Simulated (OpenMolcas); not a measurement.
Pa⁴⁺: multiconfigurational calculation

- system: Pa⁴⁺, among 4 point charges of −1.5 e at 2.43 Å, tetrahedron (Td), whose field is part of the energies.
- method: state-averaged CASSCF, active space 1 electron in the shell 5f, basis ANO-RCC-VDZP, DKH2 scalar Hamiltonian, spin-orbit coupling by RASSI with atomic mean-field integrals (OpenMolcas)

### The input
```
&GATEWAY
Coord
1

Pa 0.0 0.0 0.0
Basis=ANO-RCC-VDZP
Group=NoSym
NoMove
AngMom=0.0 0.0 0.0
AMFI
XField
4 Angstrom 0
1.402961 1.402961 1.402961 -1.500000
1.402961 -1.402961 -1.402961 -1.500000
-1.402961 1.402961 -1.402961 -1.500000
-1.402961 -1.402961 1.402961 -1.500000
&SEWARD
&RASSCF
FileOrb=start.orb
Symmetry=1
Spin=2
nActEl=1 0 0
Inactive=43
Ras2=7
CIRoot=7 7 1
SDav=7
CIMx=300
Iter=120 100
PrWF=0.3
OrbListing=Nothing
MaxOrb=0
>>> COPY $Project.JobIph JOB001
&RASSI
NrOfJobIphs=1 7
1 2 3 4 5 6 7
IphNames
JOB001
EJob
SpinOrbit
DIPRint=1.0
SOCoupling=1000.0
Subsets=2
Property=9
'ANGMOM' 1 'ANGMOM' 2 'ANGMOM' 3 'MLTPL  1' 1 'MLTPL  1' 2 'MLTPL  1' 3
'AMFI' 1 'AMFI' 2 'AMFI' 3
SOProperty=3
'ANGMOM' 1 'ANGMOM' 2 'ANGMOM' 3
```

The file start.orb holds starting orbitals from an earlier step. A driver script formed the levels outside the program, from RASSI's spin-orbit matrix and the active-space energies, averaged over the components of each term or state.

Command:
```bash
OMP_NUM_THREADS=1 MOLCAS_MEM=2252 MOLCAS_PROJECT=a pymolcas a.inp > a.log  # once for each step of the input, in one work folder
```

### The program's output (extracts)
```
--- SEWARD ---
Basis set label: PA.ANO-RCC...8S7P5D3F1G.

      Electronic valence basis set:
      ------------------
      Associated Effective Charge  91.000000 au
      Associated Actual Charge     91.000000 au
      Nuclear Model: Point charge

      Shell  nPrim  nBasis  Cartesian Spherical Contaminant
         s      27       8        X
         p      24       7        X
         d      18       5                 X
         f      14       3                 X
         g       6       1                 X
                  Relativistic Douglas-Kroll-Hess integrals:
                    - DKH order of Hamiltonian: 2
                    - DKH order of Properties : 0
                  Atomic mean-field integrals
--- RASSCF ---
Wave function specifications:
      -----------------------------

      Number of closed shell electrons          86
      Number of electrons in active shells       1
      Max number of holes in RAS1 space          0
      Max nr of electrons in RAS3 space          0
      Number of inactive orbitals               43
      Number of active orbitals                  7
      Number of secondary orbitals              34
      Spin quantum number                      0.5
      State symmetry                             1
Orbital specifications:
      -----------------------

      Symmetry species                           1
                                                 a
      Frozen orbitals                            0
      Inactive orbitals                         43
      Active orbitals                            7
      RAS1 orbitals                              0
      RAS2 orbitals                              7
      RAS3 orbitals                              0
      Secondary orbitals                        34
      Deleted orbitals                           0
      Number of basis functions                 84
      Number of CSFs                             7
      Number of root(s) required                 7
      Iter CI   SX   CI       RASSCF       Energy    max ROT     max BLB   max BLB  Level Ln srch  Step   QN
          iter iter root      energy       change     param      element    value   shift minimum  type update
 Nr of preliminary CI iterations:   1
      Total energies have been shifted. Add               -27000.00 au
        1   1    8    0  -180.56215757    0.00E+00  -1.35E-01*  41  53 1  2.08E-01*  0.39   0.00    SX    NO
        2   1    7    0  -180.65472318   -9.26E-02*  1.88E-02   37  66 1  4.93E-02*  0.49   0.00    SX    NO
        3   1    7    0  -180.65908793   -4.36E-03*  9.67E-03   41  53 1  1.50E-02*  0.48   0.00    SX    NO
        4   1    6    0  -180.65954893   -4.61E-04*  5.95E-03   42  62 1  5.13E-03*  0.48   0.00    SX    NO
        5   1    6    0  -180.65962863   -7.97E-05*  4.81E-03   42  62 1  2.46E-03*  0.48   1.83    LS   YES
        6   1    6    0  -180.65964911   -2.05E-05*  2.00E-03   36  65 1 -1.27E-03*  0.48   1.02    QN   YES
        7   1    6    0  -180.65965294   -3.83E-06*  1.58E-03   43  55 1 -4.92E-04*  0.48   1.35    QN   YES
        8   1    5    0  -180.65965377   -8.31E-07* -4.10E-04   36  65 1  8.64E-05   0.48   1.17    QN   YES
        9   1    5    0  -180.65965383   -5.56E-08*  1.49E-04   43  64 1  3.83E-05   0.48   1.32    QN   YES
       10   1    4    0  -180.65965384   -9.09E-09   2.61E-05   43  55 1  1.85E-05   0.48   1.24    QN   YES
      Convergence after 10 iterations
       11   1    4    0  -180.65965384   -9.57E-10   2.61E-05   43  55 1  5.23E-06   0.48   1.24    QN   YES
      Natural orbitals and occupation numbers for root  1
      sym 1:   1.000000   0.000000   0.000000   0.000000   0.000000   0.000000  -0.000000
      Natural orbitals and occupation numbers for root  2
      sym 1:   0.000000   0.000000  -0.000000   0.000000   0.000000   0.000000   1.000000
      Natural orbitals and occupation numbers for root  3
      sym 1:   0.000000   0.000000   0.000000   1.000000   0.000000   0.000000   0.000000
::    RASSCF root number  1 Total energy: -27180.66159644
::    RASSCF root number  2 Total energy: -27180.66159644
::    RASSCF root number  3 Total energy: -27180.66159644
::    RASSCF root number  4 Total energy: -27180.65897414
::    RASSCF root number  5 Total energy: -27180.65897414
::    RASSCF root number  6 Total energy: -27180.65897414
::    RASSCF root number  7 Total energy: -27180.65586514
--- RASSI ---
SPIN-FREE ENERGIES:
  (Shifted by EMIN (a.u.) =     -27180.6615964370)

 SF State       Relative EMIN(au)   Rel lowest level(eV)    D:o, cm**(-1)      L_eff

     1             0.0000000000        0.0000000000              0.0000         3.0
     2             0.0000000000        0.0000000000              0.0000         3.0
     3             0.0000000000        0.0000000000              0.0000         3.0
     4             0.0026222943        0.0713562624            575.5271         3.0
     5             0.0026222943        0.0713562624            575.5271         3.0
     6             0.0026222943        0.0713562624            575.5271         3.0
     7             0.0057312973        0.1559565440           1257.8744         3.0
     Dipole printing threshold changed to   1.00000000E+00

++ Dipole transition strengths (spin-free states):
   -----------------------------------------------
     for osc. strength at least  1.00000000E+00

  ( Max oscillator strength is only    5.3653445547792277E-006 )
--
Eigenvalues of complex Hamiltonian:
   -----------------------------------
  (Shifted by EMIN (a.u.) =     -27180.6615964370)

 SO State       Relative EMIN(au)   Rel lowest level(eV)    D:o, cm**(-1)     J-value

     1            -0.0156295141        0.0000000001              0.0000         2.2
     2            -0.0156295141        0.0000000001              0.0000         2.2
     3            -0.0156295141        0.0000000000              0.0000         1.6
     4            -0.0156295141        0.0000000000              0.0000         1.7
     5            -0.0127529300        0.0782758391            631.3372         2.0
     6            -0.0127529300        0.0782758391            631.3372         2.0
     7             0.0123828008        0.7622539202           6147.9925         2.8
     8             0.0123828008        0.7622539202           6147.9925         2.8
     9             0.0141386042        0.8100317632           6533.3468         2.9
    10             0.0141386042        0.8100317632           6533.3468         2.6
    11             0.0141386042        0.8100317632           6533.3468         2.9
    12             0.0141386042        0.8100317632           6533.3468         2.6
    13             0.0169501290        0.8865372519           7150.4052         2.8
    14             0.0169501290        0.8865372519           7150.4052         2.8
Weights of the five most important spin-orbit-free states for each spin-orbit state.

 SO State  Total energy (au)           Spin-free states, spin, and weights
 -------------------------------------------------------------------------------------------------------
    1        -0.015630       3 0.5  0.3477    1 0.5  0.3342    5 0.5  0.1850    4 0.5  0.0736    6 0.5  0.0585
    2        -0.015630       3 0.5  0.3609    1 0.5  0.3196    5 0.5  0.1818    4 0.5  0.0711    6 0.5  0.0641
    3        -0.015630       2 0.5  0.4529    6 0.5  0.1472    4 0.5  0.1404    1 0.5  0.1357    3 0.5  0.0943
    4        -0.015630       2 0.5  0.4543    6 0.5  0.1530    4 0.5  0.1376    1 0.5  0.1210    3 0.5  0.1077
    5        -0.012753       7 0.5  0.3777    6 0.5  0.2074    4 0.5  0.2074    5 0.5  0.2074    3 0.5  0.0000
    6        -0.012753       7 0.5  0.3777    4 0.5  0.2074    6 0.5  0.2074    5 0.5  0.2074    3 0.5  0.0000
    7         0.012383       2 0.5  0.3333    1 0.5  0.3333    3 0.5  0.3333    4 0.5  0.0000    6 0.5  0.0000
    8         0.012383       2 0.5  0.3333    1 0.5  0.3333    3 0.5  0.3333    6 0.5  0.0000    5 0.5  0.0000
    9         0.014139       6 0.5  0.3300    4 0.5  0.3144    2 0.5  0.2077    1 0.5  0.0624    3 0.5  0.0469
   10         0.014139       5 0.5  0.4344    3 0.5  0.1614    1 0.5  0.1507    6 0.5  0.1352    4 0.5  0.1133
   11         0.014139       4 0.5  0.3420    6 0.5  0.3201    2 0.5  0.2064    1 0.5  0.0607    3 0.5  0.0500
   12         0.014139       5 0.5  0.4168    3 0.5  0.1644    1 0.5  0.1489    4 0.5  0.1409    6 0.5  0.1253
```

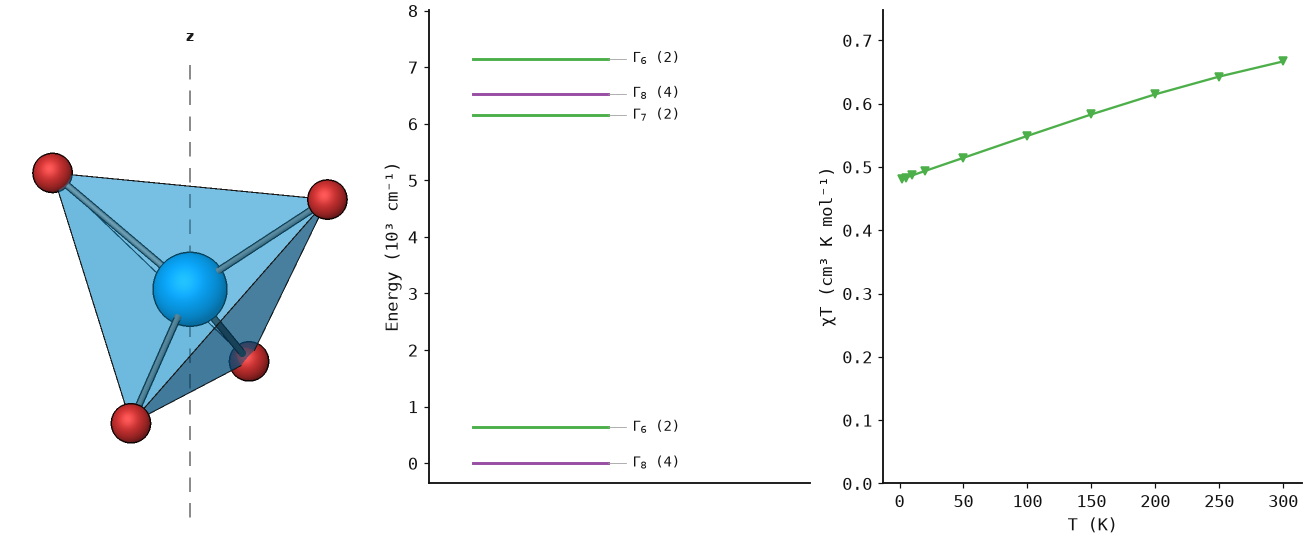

*Pa⁴⁺ (5f) among 4 point charges of −1.5 e at 2.43 Å, arranged as: tetrahedron (Td), with its levels and susceptibility. Labels give the representation in O, Td, D4 or D3 as the site allows (double group for half-integer spin) where it could be assigned and, in brackets, the degeneracy; spin-free states, where drawn, share the zero of the spin-orbit levels. Powder susceptibility by Van Vleck's formula.*

The ground level is Γ₈, 4-fold degenerate, 100 % from states of spin multiplicity 2, effective J = 2.49, with |mJ| = 1/2 the largest share (50 %). The next level lies at 631 cm⁻¹ (Γ₆). The lowest J multiplet spreads over 631 cm⁻¹. χT is 0.481 cm³ K mol⁻¹ at 2 K and 0.667 at 300 K, an effective moment of 2.31 μB.

### Results in brief

```tsv
quantity	value
outcome	converged
energy of the lowest spin-free term	−27180.66160 hartree
energy of the lowest spin-orbit level	−27180.67723 hartree
largest spread among components of a term	0.0 cm⁻¹
hardware	1 CPU thread, shared host
wall time	3.6 s
```

### Notes

Caveats: point charges have no covalency.
